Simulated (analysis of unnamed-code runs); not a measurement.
# A hopping polaron: hole on O in V₂O₅

In V₂O₅ (Pmmn) one electron was removed, and the hole traps itself on an O atom with the lattice distorted round it. The picture follows the energy (PBEsol+U, 84 atoms) while all atoms move in a straight line from the structure with the hole on one atom to that with it on another, 2.5 Å away, keeping the lowest state found at each point.

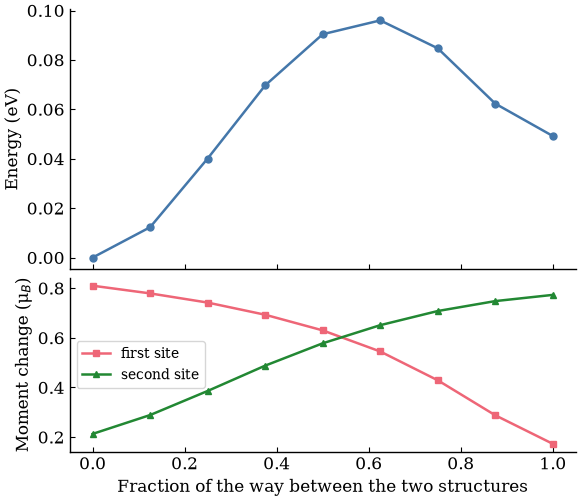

The energy rises to 0.10 eV at 0.625 of the way and the end lies 0.05 eV above the start. At the start the hole sits on the first O atom, whose moment differs from that in the host by 0.81 μB; at the end it sits on the second. At the top both atoms share it (0.55 and 0.65 μB). The straight line between the structures isn't the lowest path, and only a few of its points were run, so this is a rough figure for the barrier. Both the trapping and the barrier depend on the U that was chosen.

Unless a measurement is named, the values are calculated.

Wall times in the study that this comes from, which may hold more runs than are used here (V2O5, 84 atoms, k-mesh 1×1×1, cutoff 420 eV), all on 4 threads of Arm Neoverse V1, shared host:

| run | level | charge | runs | wall time |
| --- | --- | --- | --- | --- |
| relaxation of atoms | PBEsol+U | 0 | 1 | 97 s |
| relaxation of atoms | PBEsol+U, spin-polarised | +1 | 2 | 7.8 to 8.5 min each |
| SCF, from a saved state | PBEsol+U, spin-polarised | +1 | 10 | 63 to 75 s each |
| SCF | PBEsol+U, spin-polarised | +1 | 1 | 77 s |

Each time is that of one step. Some steps read the files of earlier runs, which need not all be listed here.
